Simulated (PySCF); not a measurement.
Excited-state calculation of BH5S

The run: excited-state calculation of BH5S, SMILES [BH3-][SH2+]. Method and program: TDA (SPZ81)/pcseg-2, RKS, SS(V)PE solvent water (PySCF 2.14.0).

The geometry comes from this level: PBE0-D4/def2-TZVP.

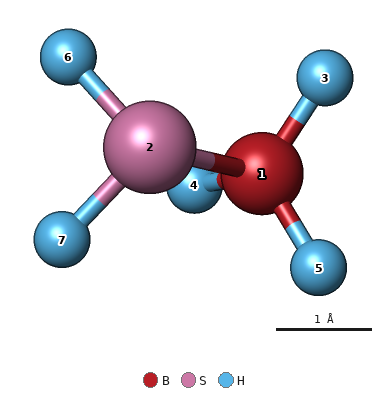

Fig. 1: The structure (ball-and-stick view, seen at a tilt; atoms are numbered from 1 in the order of the input). Bond lengths as drawn: B–H 1.20 to 1.21 Å, B–S 1.98 Å and H–S 1.35 Å.

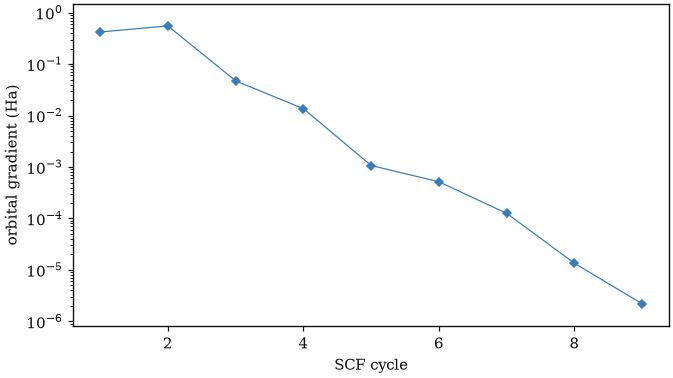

Fig. 2: Convergence of the self-consistent field: orbital gradient against the SCF cycle. The residual falls almost steadily, with no more than small rises.

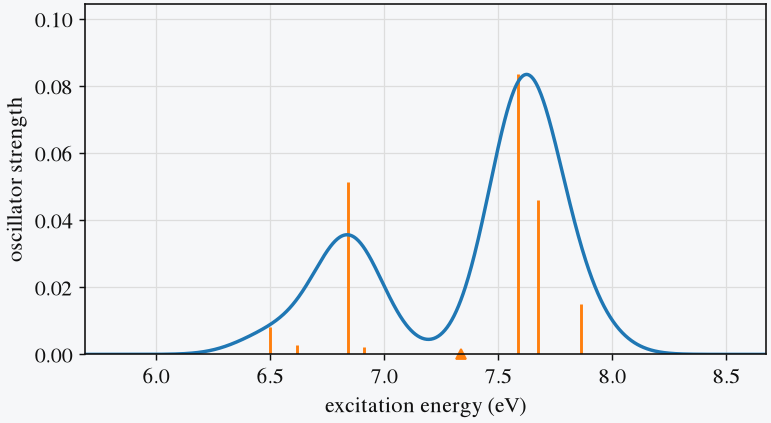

Fig. 3: Computed excitations as sticks (degenerate states added up, dark ones marked on the axis), with a Gaussian envelope of 0.35 eV full width at half maximum, scaled to the tallest. Of the 8 states the lowest lies at 6.50 eV (f = 0.008); the strongest line is at 7.59 eV, or 163 nm (f = 0.083).

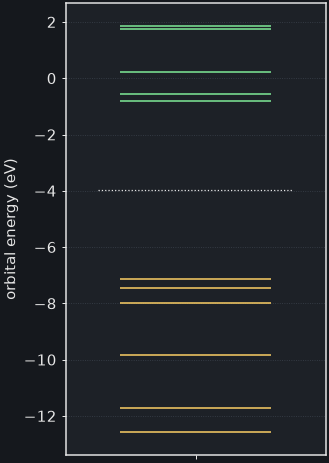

Fig. 4: Orbital energies near the frontier; the dotted line parts filled from empty levels, and levels within 0.02 eV of each other stand side by side. Highest filled −7.13 eV, lowest empty −0.80 eV, 6.33 eV apart.

The input and output of the run follow.

**Input file (job.py)**
```python
from pyscf import gto, dft, tdscf, solvent

mol = gto.M(
    atom='''
B
S 1 1.975
H 1 1.207448 2 100.3045
H 1 1.202548 3 116.21989 2 114.83691
H 1 1.207457 4 116.23717 3 -137.91814
H 2 1.34607 1 103.69633 4 -48.03571
H 2 1.346064 6 92.46945 1 -104.77045
''',
    charge=0,
    verbose=4,
    max_memory=1860,
    basis='pcseg-2',
)

mf = dft.RKS(mol, xc='lda,pz')
mf = mf.density_fit(auxbasis='cc-pvtz-jkfit')
mf = mf.PCM()
mf.with_solvent.method = 'SS(V)PE'
mf.with_solvent.eps = 78.3553
mf.kernel()

etot = mf.e_tot
print('E = %.10f Eh' % etot)

td = tdscf.TDA(mf)
td.nstates = 8
td.kernel()
td.analyze()
roots = td.e * 27.211386
osc = td.oscillator_strength()
print('state   eV      nm      f')
for i, (w, f) in enumerate(zip(roots, osc), 1):
    print('%3d %9.4f %8.1f %9.5f' % (i, w, 1239.842 / w, f))
```

Launch command:
```bash
OMP_NUM_THREADS=1 python job.py
```

**What the program printed**
```
PySCF version 2.14.0

[INPUT] num. atoms = 7
[INPUT] num. electrons = 26
[INPUT] charge = 0
[INPUT] spin (= nelec alpha-beta = 2S) = 0
[INPUT] symmetry False subgroup None
[INPUT] Mole.unit = angstrom
[INPUT] Symbol           X                Y                Z      unit          X                Y                Z       unit  Magmom
[INPUT]  1 B      0.000000000000   0.000000000000   0.000000000000 AA    0.000000000000   0.000000000000   0.000000000000 Bohr   0.0
[INPUT]  2 S      1.975000000000   0.000000000000   0.000000000000 AA    3.732209096016   0.000000000000   0.000000000000 Bohr   0.0
[INPUT]  3 H     -0.215987680890   0.000000000000   1.187973061314 AA   -0.408157563162   0.000000000000   2.244943729245 Bohr   0.0
[INPUT]  4 H     -0.350792128340  -0.979029419546  -0.603794642790 AA   -0.662901049216  -1.850097470834  -1.141006510353 Bohr   0.0
[INPUT]  5 H     -0.216617426498   1.061767017842  -0.532616275764 AA   -0.409347609890   2.006448871818  -1.006498890680 Bohr   0.0
[INPUT]  6 H      2.293716955066  -1.254762201910   0.368640426584 AA    4.334496852345  -2.371156913066   0.696629444687 Bohr   0.0
[INPUT]  7 H      2.294374642147  -0.234597600067  -1.286410547256 AA    4.335739700805  -0.443325213606  -2.430963618066 Bohr   0.0

nuclear repulsion = 54.745219877312
number of shells = 23
number of NR pGTOs = 196
number of NR cGTOs = 134
basis = pcseg-2
ecp = {}

******** <class 'pyscf.solvent._attach_solvent.PCMDFRKS'> ********
method = PCMDFRKS
initial guess = minao
damping factor = 0
level_shift factor = 0
DIIS = <class 'pyscf.scf.diis.CDIIS'>
diis_start_cycle = 1
diis_space = 8
diis_damp = 0
SCF conv_tol = 1e-09
SCF conv_tol_grad = None
SCF max_cycles = 50
direct_scf = False
XC library pyscf.dft.libxc version 7.0.0
    S. Lehtola, C. Steigemann, M. J.T. Oliveira, and M. A.L. Marques.,  SoftwareX 7, 1–5 (2018)
XC functionals = lda,pz
    P. A. M. Dirac.,  Math. Proc. Cambridge Philos. Soc. 26, 376 (1930)
    F. Bloch.,  Z. Phys. 57, 545 (1929)
    J. P. Perdew and A. Zunger.,  Phys. Rev. B 23, 5048 (1981)
radial grids:
    Treutler-Ahlrichs [JCP 102, 346 (1995); DOI:10.1063/1.469408] (M4) radial grids

becke partition: Becke, JCP 88, 2547 (1988); DOI:10.1063/1.454033
pruning grids: <function nwchem_prune>
grids dens level: 3
symmetrized grids: False
atomic radii adjust function: <function treutler_atomic_radii_adjust>
small_rho_cutoff = 0
******** <class 'pyscf.solvent.pcm.PCM'> (In testing) ********

WARN: PCM is an experimental feature. It is still in testing.
Features and APIs may be changed in the future.

lebedev_order = 29 (302 grids per sphere)
eps = 78.3553
frozen = False
Set gradient conv threshold to 3.16228e-05
Initial guess from minao.
tot grids = 81968
PCM E_diel = -0.000273721510340552
Solvent Energy = -0.000273721510340552
init E= -424.228357179846
  HOMO = -0.316461208295983  LUMO = -0.0391048388332755  gap/eV = 7.54725
PCM E_diel = -0.0258671650208619
Solvent Energy = -0.0258671650208619
cycle= 1 E= -424.287863290438  delta_E= -0.0595  |g|= 0.42  |ddm|= 1.78
  HOMO = -0.185741798274837  LUMO = -0.0248364754559333  gap/eV = 4.37846
PCM E_diel = -0.00857165741069758
Solvent Energy = -0.00857165741069758
cycle= 2 E= -424.233229194364  delta_E= 0.0546  |g|= 0.551  |ddm|= 0.955
  HOMO = -0.262116131380961  LUMO = -0.0294587089868912  gap/eV = 6.33093
PCM E_diel = -0.0159698297867536
Solvent Energy = -0.0159698297867536
cycle= 3 E= -424.348315258762  delta_E= -0.115  |g|= 0.0472  |ddm|= 0.598
  HOMO = -0.263601655303984  LUMO = -0.0298653338426203  gap/eV = 6.36029
PCM E_diel = -0.0155265686661145
Solvent Energy = -0.0155265686661145
cycle= 4 E= -424.348891732081  delta_E= -0.000576  |g|= 0.0136  |ddm|= 0.0503
  HOMO = -0.262252980215688  LUMO = -0.0293529916954909  gap/eV = 6.33753
PCM E_diel = -0.0155219560265216
Solvent Energy = -0.0155219560265216
cycle= 5 E= -424.348941808664  delta_E= -5.01e-05  |g|= 0.00107  |ddm|= 0.013
  HOMO = -0.262193543716207  LUMO = -0.0294864586451374  gap/eV = 6.33228
PCM E_diel = -0.0155041377472821
Solvent Energy = -0.0155041377472821
cycle= 6 E= -424.348941985096  delta_E= -1.76e-07  |g|= 0.000516  |ddm|= 0.00145
  HOMO = -0.262184177098783  LUMO = -0.0294298507173294  gap/eV = 6.33357
PCM E_diel = -0.0155051970467086
Solvent Energy = -0.0155051970467086
cycle= 7 E= -424.348942057886  delta_E= -7.28e-08  |g|= 0.000126  |ddm|= 0.000633
  HOMO = -0.26220215436718  LUMO = -0.0294390797257857  gap/eV = 6.33381
PCM E_diel = -0.0155073343483104
Solvent Energy = -0.0155073343483104
cycle= 8 E= -424.348942062318  delta_E= -4.43e-09  |g|= 1.35e-05  |ddm|= 0.000136
  HOMO = -0.262201818355871  LUMO = -0.0294406291636273  gap/eV = 6.33375
PCM E_diel = -0.0155071863267788
Solvent Energy = -0.0155071863267788
cycle= 9 E= -424.348942062382  delta_E= -6.43e-11  |g|= 2.2e-06  |ddm|= 1.72e-05
  HOMO = -0.26220197931429  LUMO = -0.0294405378764219  gap/eV = 6.33376
PCM E_diel = -0.0155071293343972
Solvent Energy = -0.0155071293343972
Extra cycle  E= -424.348942062383  delta_E= -1.02e-12  |g|= 1.87e-06  |ddm|= 4.19e-06
converged SCF energy = -424.348942062383
E = -424.3489420624 Eh

******** <class 'pyscf.solvent._attach_solvent.PCMTDA'> for <class 'pyscf.solvent._attach_solvent.PCMDFRKS'> ********
nstates = 8 singlet
deg_eia_thresh = 1.000e-03
wfnsym = None
conv_tol = 1e-05
eigh lindep = 1e-12
eigh level_shift = 0
eigh max_cycle = 100

Solvent model for TDDFT:
******** <class 'pyscf.solvent.pcm.PCM'> (In testing) ********

WARN: PCM is an experimental feature. It is still in testing.
Features and APIs may be changed in the future.

lebedev_order = 29 (302 grids per sphere)
eps = 1.78
frozen = False
TDDFT non-equilibrium solvation with eps=1.78
Excitation energies (eV)
[6.50146339 6.62071061 6.84334407 6.9125902  7.33754444 7.58681144
 7.67363759 7.86323579]

** Singlet excitation energies and oscillator strengths **
      13 -> 14       -0.69858
      12 -> 14        0.10063
      13 -> 15        0.69556
      12 -> 14       -0.68706
      13 -> 15        0.10003
      12 -> 15        0.70533
      11 -> 14        0.69803
      11 -> 16       -0.10396
      13 -> 16       -0.69063
      11 -> 15       -0.69362
      12 -> 16        0.69768

** Transition electric dipole moments (AU) **
state          X           Y           Z        Dip. S.      Osc.
  1         0.0007     -0.1178      0.1916      0.0506      0.0081
  2        -0.1139     -0.0535     -0.0317      0.0168      0.0027
  3        -0.5287      0.1414      0.0890      0.3074      0.0515
  4        -0.0052      0.0607     -0.0953      0.0128      0.0022
  5        -0.0003      0.0364     -0.0597      0.0049      0.0009
  6         0.5702      0.2998      0.1847      0.4492      0.0835
  7         0.4766      0.1116      0.0686      0.2443      0.0459
  8        -0.0008      0.1470     -0.2386      0.0785      0.0151

** Transition velocity dipole moments (imaginary part, AU) **
state          X           Y           Z        Dip. S.      Osc.
  1         0.0001     -0.0021      0.0036      0.0000      0.0000
  2        -0.0072     -0.0060     -0.0037      0.0001      0.0003
  3        -0.0796      0.0183      0.0118      0.0068      0.0180
  4        -0.0008      0.0204     -0.0327      0.0015      0.0039
  5        -0.0001      0.0018     -0.0032      0.0000      0.0000
  6         0.1253      0.1163      0.0717      0.0344      0.0821
  7         0.1436      0.0434      0.0267      0.0232      0.0549
  8        -0.0002      0.0592     -0.0962      0.0128      0.0295

** Transition magnetic dipole moments (imaginary part, AU) **
state          X           Y           Z
  1        -0.3874      0.4827      0.3029
  2        -0.0020      0.4760     -0.7662
  3        -0.0012      0.3086     -0.5172
  4         0.0730      0.8040      0.4888
  5        -0.0453      0.1797      0.1111
  6        -0.0001      0.0854     -0.1392
  7         0.0001     -0.0312      0.0508
  8         0.0068     -0.2136     -0.1322
state   eV      nm      f
  1    6.5015    190.7   0.00806
  2    6.6207    187.3   0.00273
  3    6.8433    181.2   0.05153
  4    6.9126    179.4   0.00217
  5    7.3375    169.0   0.00088
  6    7.5868    163.4   0.08349
  7    7.6736    161.6   0.04594
  8    7.8632    157.7   0.01513
```

**Key numbers**

- outcome: converged
- total energy: −424.348942 hartree
- solvation energy: −0.015507 hartree
- basis functions: 134
- HOMO: −7.13 eV
- LUMO: −0.80 eV
- dipole moment: 5.29 D
- lowest excitation: 6.50 eV
- hardware: 1 thread of Arm Neoverse V1, 24 GiB of memory available, shared host
- wall time: 95 s
- peak memory: 0.41 GiB
